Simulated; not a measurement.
## Molecular dynamics, with input and output: WH$_{2}$O$_{4}$

WH$_{2}$O$_{4}$ (WO2(OH)2), computed with UKS revPBE-d3bjatm/def2-SVP.

The geometry comes from this level: PBE-D4/def2-SVP.

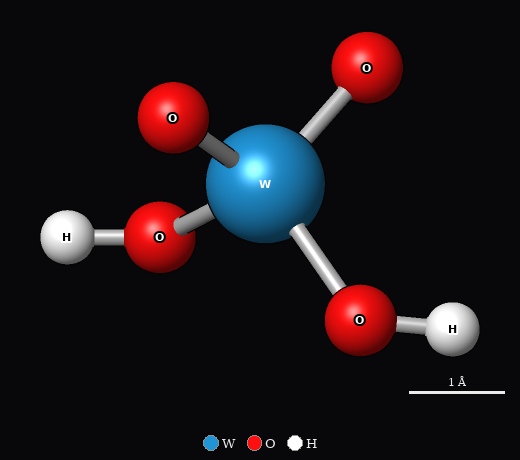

Fig. 1: The structure as given in the input (ball-and-stick view, seen at a tilt). Sticks mark near contacts.

The input:
```yaml
crystal:
  periodic: [false, false, false]
  atoms:
    - {symbol: W, position_ang: [0.257510, 0.062743, 0.197410]}
    - {symbol: O, position_ang: [0.173924, 0.589095, 1.839466]}
    - {symbol: O, position_ang: [1.924714, -0.078285, -0.228026]}
    - {symbol: O, position_ang: [-0.550882, 1.357183, -0.935538]}
    - {symbol: H, position_ang: [-1.038083, 2.146306, -0.636580]}
    - {symbol: O, position_ang: [-0.588099, -1.633970, 0.060171]}
    - {symbol: H, position_ang: [-0.179084, -2.443082, -0.296913]}
basis:
  gaussian: {orbitals: def2-SVP}
magnetization: {spin_polarized: true, initial_magnetization: 0}
hamiltonian: {xc: {name: revPBE}, dispersion: d3bjatm}
md: {timestep: 0.5 fs, n_steps: 15, ensemble: nvt_langevin, temperature: 300, initial_velocities: maxwell_boltzmann, friction: 0.01, seed: 359}
scf: {omitted_lower_state_checks: [starts]}
```

Machine: 4 threads of Arm Neoverse V1, 23 GiB of memory available, shared host.

Launch command:
```bash
dft run in.yaml --threads 4 --pin off --events-out ev --progress --plain --max-ram 3916MiB
```

The program's output:
```
Functional definition: revPBE
  name "revPBE"
  cite "Zhang & Yang, Phys. Rev. Lett. 80, 890 (1998) doi:10.1103/PhysRevLett.80.890"
  cite "Perdew, Burke & Ernzerhof, Phys. Rev. Lett. 77, 3865 (1996) doi:10.1103/PhysRevLett.77.3865"
  parameter kappa = 1.245
  parameter beta = 0.06672455060314922
  exchange = pbe_x(kappa = kappa, mu = beta*pi^2/3)
  correlation = pbe_c(beta = beta)
these checks for a lower state are left out or cut short: starts
995 factors; their error is unknown
mean field evaluation 1: about -10020.7017 eV, gradient 8.2e1 eV
mean field evaluation 2: about -9693.4462 eV, gradient 2.4e2 eV
mean field evaluation 4: about -10043.1759 eV, gradient 2.1e1 eV
mean field evaluation 8: about -10045.0599 eV, gradient 6.1e-1 eV
mean field evaluation 16: about -10045.0233 eV, gradient 4.2e-4 eV
mean field -10045.02329589 eV, -369.1477973628 hartree, gradient 1.5e-5 eV, S^2 0.000000; 0 other end points of the search recorded, 0 dependent functions left out
the calculation of the forces begins
reference -10045.02337827 eV, -369.1478003902 hartree; 24, 24 occupied and 74, 74 virtual orbitals, 995 factors
md step     0: t =     0.00 fs  T =   257.1 K  F+E_penalty+E_count = -10045.33469801 eV  E_kin = 0.232668 eV  (32 SCF iters)
these checks for a lower state are left out or cut short: starts, cluster_reference, orbital_swaps, neighbouring_geometries, increment
995 factors; their error is unknown
mean field -10045.01896804 eV, -369.1476383169 hartree, gradient 2.6e-5 eV, S^2 0.000000; 0 other end points of the search recorded, 0 dependent functions left out
[... from here on the field's lines of each further geometry are left out, up to the last ...]
md step     1: t =     0.50 fs  T =   260.9 K  F+E_penalty+E_count = -10045.33077709 eV  E_kin = 0.236095 eV  (33 SCF iters, 7 dispersion substeps)
md step     2: t =     1.00 fs  T =   270.6 K  F+E_penalty+E_count = -10045.32085167 eV  E_kin = 0.244863 eV  (34 SCF iters, 7 dispersion substeps)
md step     3: t =     1.50 fs  T =   258.5 K  F+E_penalty+E_count = -10045.31040993 eV  E_kin = 0.233859 eV  (33 SCF iters, 7 dispersion substeps)
md step     4: t =     2.00 fs  T =   243.0 K  F+E_penalty+E_count = -10045.30512860 eV  E_kin = 0.219882 eV  (32 SCF iters, 7 dispersion substeps)
md step     5: t =     2.50 fs  T =   247.2 K  F+E_penalty+E_count = -10045.30627834 eV  E_kin = 0.223643 eV  (33 SCF iters, 7 dispersion substeps)
md step     6: t =     3.00 fs  T =   249.8 K  F+E_penalty+E_count = -10045.31161907 eV  E_kin = 0.226045 eV  (33 SCF iters, 7 dispersion substeps)
md step     7: t =     3.50 fs  T =   265.3 K  F+E_penalty+E_count = -10045.31662569 eV  E_kin = 0.240027 eV  (33 SCF iters, 7 dispersion substeps)
md step     8: t =     4.00 fs  T =   276.6 K  F+E_penalty+E_count = -10045.31701832 eV  E_kin = 0.250275 eV  (34 SCF iters, 7 dispersion substeps)
md step     9: t =     4.50 fs  T =   267.7 K  F+E_penalty+E_count = -10045.30964583 eV  E_kin = 0.242190 eV  (34 SCF iters, 7 dispersion substeps)
md step    10: t =     5.00 fs  T =   262.1 K  F+E_penalty+E_count = -10045.29757709 eV  E_kin = 0.237149 eV  (34 SCF iters, 7 dispersion substeps)
md step    11: t =     5.50 fs  T =   256.2 K  F+E_penalty+E_count = -10045.28476569 eV  E_kin = 0.231791 eV  (33 SCF iters, 7 dispersion substeps)
md step    12: t =     6.00 fs  T =   240.7 K  F+E_penalty+E_count = -10045.27394748 eV  E_kin = 0.217773 eV  (34 SCF iters, 7 dispersion substeps)
md step    13: t =     6.50 fs  T =   228.3 K  F+E_penalty+E_count = -10045.26738226 eV  E_kin = 0.206527 eV  (33 SCF iters, 7 dispersion substeps)
md step    14: t =     7.00 fs  T =   246.0 K  F+E_penalty+E_count = -10045.26557204 eV  E_kin = 0.222596 eV  (34 SCF iters, 7 dispersion substeps)
the calculation of the forces begins
reference -10044.95419168 eV, -369.1452578298 hartree; 24, 24 occupied and 74, 74 virtual orbitals, 995 factors
these checks for a lower state are left out or cut short: starts
995 factors; their error is unknown
mean field evaluation 128: about -10044.9541 eV, gradient 1.1e-5 eV
mean field -10044.95410933 eV, -369.1452548035 hartree, gradient 1.1e-5 eV, S^2 0.000000; 0 other end points of the search recorded, 0 dependent functions left out
the calculation of the forces begins
reference -10044.95419168 eV, -369.1452578298 hartree; 24, 24 occupied and 74, 74 virtual orbitals, 995 factors
md step    15: t =     7.50 fs  T =   241.0 K  F+E_penalty+E_count = -10045.26811447 eV  E_kin = 0.218096 eV  (16 SCF iters, 7 dispersion substeps)
```

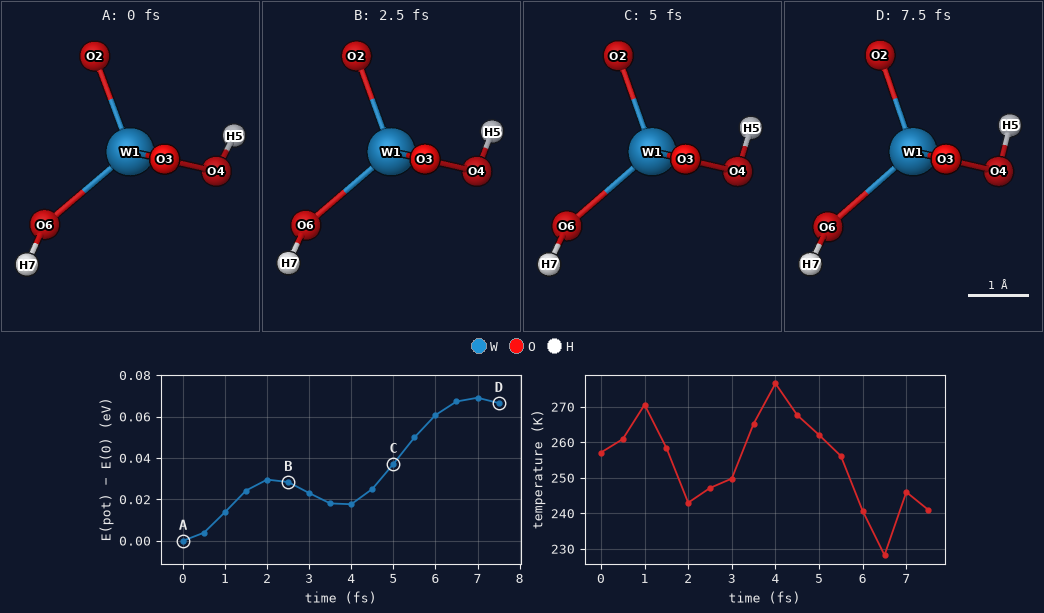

Fig. 2: Frames of the molecular dynamics (ball-and-stick, seen at a tilt) above the curves, on which the letters mark them. The trajectory kept here has 16 frames over 7.5 fs. The temperature starts at 257 K, ranges from 228 to 277 K and averages 252 K over the second half. The potential energy ends 0.067 eV above its first value. After an unweighted best fit of the last frame on the first, the root-mean-square displacement is 0.09 Å, and H5 has moved furthest (0.17 Å).

```
Total energy: -10045.26819682 eV, -369.1567973060 hartree
Atom 0 at     0.255272     0.061337     0.196778 Å, force     0.430826    -1.189114     0.045314 eV/Å
Atom 1 at     0.176902     0.626992     1.824071 Å, force    -0.157947     0.095275     0.261319 eV/Å
Atom 2 at     1.930627    -0.131146    -0.186292 Å, force    -0.023568     0.064714    -0.098202 eV/Å
Atom 3 at    -0.520581     1.351819    -0.949742 Å, force    -0.302152     0.738719     0.047849 eV/Å
Atom 4 at    -0.876597     2.122597    -0.454240 Å, force    -0.035284    -0.034479    -0.376993 eV/Å
Atom 5 at    -0.611468    -1.646779     0.015199 Å, force     0.739776    -0.784229    -0.299674 eV/Å
Atom 6 at    -0.115759    -2.464752    -0.296238 Å, force    -0.651650     1.109114     0.420387 eV/Å
Dipole moment:    -0.394948    -0.101821    -0.290337 e Å
Checks for a lower state left out: starts
```

Trajectory as extended XYZ (Å, eV, eV/Å), 16 frames, from step=0 to step=15:
```
7
Properties=species:S:1:pos:R:3:forces:R:3 step=0 time_fs=0.0 energy=-10045.33470 temperature=257.1
W     0.2575    0.0627    0.1974    0.0220   0.0064   0.0172
O     0.1739    0.5891    1.8395   -0.0086   0.0533   0.1614
O     1.9247   -0.0783   -0.2280    0.1631  -0.0157  -0.0418
O    -0.5509    1.3572   -0.9355   -0.0869   0.1317  -0.1365
H    -1.0381    2.1463   -0.6366    0.0042  -0.0066   0.0142
O    -0.5881   -1.6340    0.0602   -0.1050  -0.1793  -0.0124
H    -0.1791   -2.4431   -0.2969    0.0112   0.0101  -0.0021
7
Properties=species:S:1:pos:R:3:forces:R:3 step=1 time_fs=0.5 energy=-10045.33078 temperature=260.9
W     0.2573    0.0629    0.1974    0.0316  -0.1113   0.0361
O     0.1739    0.5915    1.8382   -0.0187   0.0640   0.1852
O     1.9245   -0.0812   -0.2250    0.1822  -0.0123  -0.0536
O    -0.5484    1.3562   -0.9356   -0.0333   0.0547  -0.2030
H    -1.0263    2.1417   -0.6226   -0.0858   0.1380   0.0446
O    -0.5888   -1.6352    0.0575   -0.3329   0.3558   0.2066
H    -0.1813   -2.4346   -0.2914    0.2569  -0.4889  -0.2159
7
Properties=species:S:1:pos:R:3:forces:R:3 step=2 time_fs=1.0 energy=-10045.32085 temperature=270.6
W     0.2572    0.0631    0.1974    0.0487  -0.2289   0.0522
O     0.1736    0.5939    1.8369   -0.0288   0.0754   0.2098
O     1.9245   -0.0845   -0.2220    0.1944  -0.0083  -0.0638
O    -0.5459    1.3553   -0.9358   -0.0129   0.0309  -0.2522
H    -1.0142    2.1383   -0.6079   -0.1418   0.2297   0.0581
O    -0.5897   -1.6363    0.0548   -0.5463   0.8478   0.4045
H    -0.1826   -2.4268   -0.2876    0.4867  -0.9466  -0.4087
7
Properties=species:S:1:pos:R:3:forces:R:3 step=3 time_fs=1.5 energy=-10045.31041 temperature=258.5
W     0.2569    0.0632    0.1973    0.0683  -0.3417   0.0640
O     0.1734    0.5962    1.8356   -0.0396   0.0873   0.2350
O     1.9245   -0.0878   -0.2187    0.2037  -0.0045  -0.0736
O    -0.5434    1.3543   -0.9364   -0.0393   0.0842  -0.2670
H    -1.0024    2.1363   -0.5928   -0.1485   0.2402   0.0402
O    -0.5908   -1.6373    0.0522   -0.6998   1.2063   0.5430
H    -0.1824   -2.4217   -0.2844    0.6552  -1.2717  -0.5416
7
Properties=species:S:1:pos:R:3:forces:R:3 step=4 time_fs=2.0 energy=-10045.30513 temperature=243.0
W     0.2567    0.0633    0.1973    0.0853  -0.4497   0.0644
O     0.1733    0.5982    1.8342   -0.0512   0.1025   0.2707
O     1.9245   -0.0911   -0.2155    0.2202  -0.0014  -0.0850
O    -0.5409    1.3535   -0.9371   -0.0960   0.1905  -0.2561
H    -0.9910    2.1355   -0.5777   -0.1234   0.1956  -0.0019
O    -0.5919   -1.6380    0.0495   -0.7496   1.3396   0.5870
H    -0.1809   -2.4205   -0.2825    0.7148  -1.3771  -0.5792
7
Properties=species:S:1:pos:R:3:forces:R:3 step=5 time_fs=2.5 energy=-10045.30628 temperature=247.2
W     0.2566    0.0633    0.1972    0.1022  -0.5500   0.0600
O     0.1734    0.6003    1.8328   -0.0626   0.1181   0.3081
O     1.9244   -0.0943   -0.2125    0.2390   0.0013  -0.0961
O    -0.5385    1.3526   -0.9380   -0.1586   0.3108  -0.2331
H    -0.9789    2.1352   -0.5626   -0.0907   0.1349  -0.0537
O    -0.5931   -1.6384    0.0467   -0.6898   1.2441   0.5388
H    -0.1778   -2.4224   -0.2827    0.6604  -1.2592  -0.5240
7
Properties=species:S:1:pos:R:3:forces:R:3 step=6 time_fs=3.0 energy=-10045.31162 temperature=249.8
W     0.2565    0.0633    0.1971    0.1197  -0.6400   0.0626
O     0.1734    0.6025    1.8316   -0.0725   0.1287   0.3311
O     1.9244   -0.0976   -0.2098    0.2524   0.0045  -0.1051
O    -0.5365    1.3517   -0.9389   -0.2230   0.4394  -0.1962
H    -0.9666    2.1353   -0.5477   -0.0522   0.0599  -0.1148
O    -0.5946   -1.6387    0.0439   -0.5327   0.9606   0.4152
H    -0.1721   -2.4271   -0.2842    0.5082  -0.9532  -0.3928
7
Properties=species:S:1:pos:R:3:forces:R:3 step=7 time_fs=3.5 energy=-10045.31663 temperature=265.3
W     0.2563    0.0632    0.1971    0.1415  -0.7208   0.0560
O     0.1734    0.6049    1.8304   -0.0821   0.1365   0.3508
O     1.9246   -0.1011   -0.2073    0.2545   0.0085  -0.1106
O    -0.5345    1.3511   -0.9401   -0.2769   0.5527  -0.1532
H    -0.9551    2.1352   -0.5340   -0.0180  -0.0100  -0.1747
O    -0.5963   -1.6391    0.0411   -0.3061   0.5561   0.2457
H    -0.1643   -2.4337   -0.2872    0.2871  -0.5230  -0.2140
7
Properties=species:S:1:pos:R:3:forces:R:3 step=8 time_fs=4.0 energy=-10045.31702 temperature=276.6
W     0.2562    0.0631    0.1971    0.1726  -0.7933   0.0358
O     0.1738    0.6076    1.8291   -0.0934   0.1441   0.3740
O     1.9250   -0.1046   -0.2048    0.2441   0.0129  -0.1137
O    -0.5326    1.3507   -0.9414   -0.3170   0.6419  -0.1106
H    -0.9448    2.1344   -0.5216    0.0073  -0.0648  -0.2278
O    -0.5983   -1.6395    0.0381   -0.0284   0.0690   0.0465
H    -0.1548   -2.4422   -0.2908    0.0148  -0.0097  -0.0041
7
Properties=species:S:1:pos:R:3:forces:R:3 step=9 time_fs=4.5 energy=-10045.30965 temperature=267.7
W     0.2561    0.0629    0.1970    0.2035  -0.8644   0.0178
O     0.1743    0.6102    1.8278   -0.1050   0.1494   0.3917
O     1.9254   -0.1082   -0.2022    0.2300   0.0180  -0.1168
O    -0.5308    1.3504   -0.9426   -0.3483   0.7174  -0.0694
H    -0.9351    2.1334   -0.5098    0.0267  -0.1100  -0.2771
O    -0.6004   -1.6400    0.0350    0.2472  -0.3941  -0.1399
H    -0.1452   -2.4515   -0.2943   -0.2540   0.4836   0.1936
7
Properties=species:S:1:pos:R:3:forces:R:3 step=10 time_fs=5.0 energy=-10045.29758 temperature=262.1
W     0.2560    0.0627    0.1970    0.2400  -0.9407   0.0015
O     0.1748    0.6128    1.8267   -0.1157   0.1522   0.4009
O     1.9261   -0.1120   -0.1997    0.2031   0.0250  -0.1166
O    -0.5291    1.3502   -0.9438   -0.3580   0.7535  -0.0433
H    -0.9254    2.1312   -0.4984    0.0264  -0.1178  -0.3082
O    -0.6025   -1.6408    0.0319    0.4623  -0.7208  -0.2706
H    -0.1374   -2.4594   -0.2968   -0.4580   0.8486   0.3363
7
Properties=species:S:1:pos:R:3:forces:R:3 step=11 time_fs=5.5 energy=-10045.28477 temperature=256.2
W     0.2559    0.0625    0.1969    0.2840  -1.0183  -0.0100
O     0.1753    0.6154    1.8258   -0.1256   0.1513   0.3975
O     1.9270   -0.1159   -0.1972    0.1626   0.0338  -0.1128
O    -0.5274    1.3500   -0.9452   -0.3475   0.7516  -0.0322
H    -0.9151    2.1284   -0.4879    0.0078  -0.0902  -0.3207
O    -0.6045   -1.6418    0.0287    0.6216  -0.9297  -0.3523
H    -0.1311   -2.4658   -0.2979   -0.6029   1.1014   0.4305
7
Properties=species:S:1:pos:R:3:forces:R:3 step=12 time_fs=6.0 energy=-10045.27395 temperature=240.7
W     0.2557    0.0622    0.1969    0.3284  -1.0853  -0.0175
O     0.1758    0.6181    1.8249   -0.1352   0.1470   0.3869
O     1.9279   -0.1198   -0.1947    0.1169   0.0427  -0.1085
O    -0.5257    1.3500   -0.9465   -0.3393   0.7552  -0.0145
H    -0.9047    2.1264   -0.4784   -0.0050  -0.0738  -0.3368
O    -0.6064   -1.6430    0.0253    0.7286  -1.0382  -0.3941
H    -0.1260   -2.4698   -0.2988   -0.6945   1.2524   0.4845
7
Properties=species:S:1:pos:R:3:forces:R:3 step=13 time_fs=6.5 energy=-10045.26738 temperature=228.3
W     0.2555    0.0620    0.1968    0.3698  -1.1354  -0.0141
O     0.1762    0.6209    1.8243   -0.1445   0.1377   0.3659
O     1.9288   -0.1235   -0.1920    0.0713   0.0506  -0.1051
O    -0.5240    1.3504   -0.9476   -0.3310   0.7571   0.0045
H    -0.8953    2.1246   -0.4696   -0.0152  -0.0610  -0.3524
O    -0.6082   -1.6441    0.0219    0.7817  -1.0501  -0.3988
H    -0.1221   -2.4707   -0.2995   -0.7323   1.3012   0.5002
7
Properties=species:S:1:pos:R:3:forces:R:3 step=14 time_fs=7.0 energy=-10045.26557 temperature=246.0
W     0.2554    0.0617    0.1968    0.4037  -1.1702   0.0060
O     0.1766    0.6239    1.8240   -0.1521   0.1205   0.3242
O     1.9297   -0.1273   -0.1892    0.0245   0.0579  -0.1017
O    -0.5223    1.3510   -0.9487   -0.3153   0.7447   0.0224
H    -0.8860    2.1231   -0.4614   -0.0283  -0.0414  -0.3624
O    -0.6099   -1.6453    0.0185    0.7869  -0.9668  -0.3674
H    -0.1188   -2.4691   -0.2986   -0.7194   1.2553   0.4789
7
Properties=species:S:1:pos:R:3:forces:R:3 step=15 time_fs=7.5 energy=-10045.26811 temperature=241.0
W     0.2553    0.0613    0.1968    0.4308  -1.1891   0.0453
O     0.1769    0.6270    1.8241   -0.1579   0.0953   0.2613
O     1.9306   -0.1311   -0.1863   -0.0236   0.0647  -0.0982
O    -0.5206    1.3518   -0.9497   -0.3022   0.7387   0.0478
H    -0.8766    2.1226   -0.4542   -0.0353  -0.0345  -0.3770
O    -0.6115   -1.6468    0.0152    0.7398  -0.7842  -0.2997
H    -0.1158   -2.4648   -0.2962   -0.6516   1.1091   0.4204
```

Summary:

```tsv
quantity	value
outcome	finished
mean temperature over the second half	252 K
trajectory	15 steps, 7.5 fs
ensemble	nvt_langevin
temperature in the input	300 K
time step	0.5 fs
potential energy (last step)	−10045.2682 eV
mean-field energy (last step)	−10044.9542 eV
dispersion energy (last step)	−0.3140 eV
SCF solution under orbital rotations (last step)	stable
largest force (length of the vector) (last step)	1.353 eV/Å
dipole moment (last step)	2.40 D
wall time	27 s (CPU time 1.7 min)
peak memory	0.18 GiB
```

So short a trajectory is not equilibrated. The logged temperature at the start can lie below the typed one, since it is counted over all degrees of freedom.
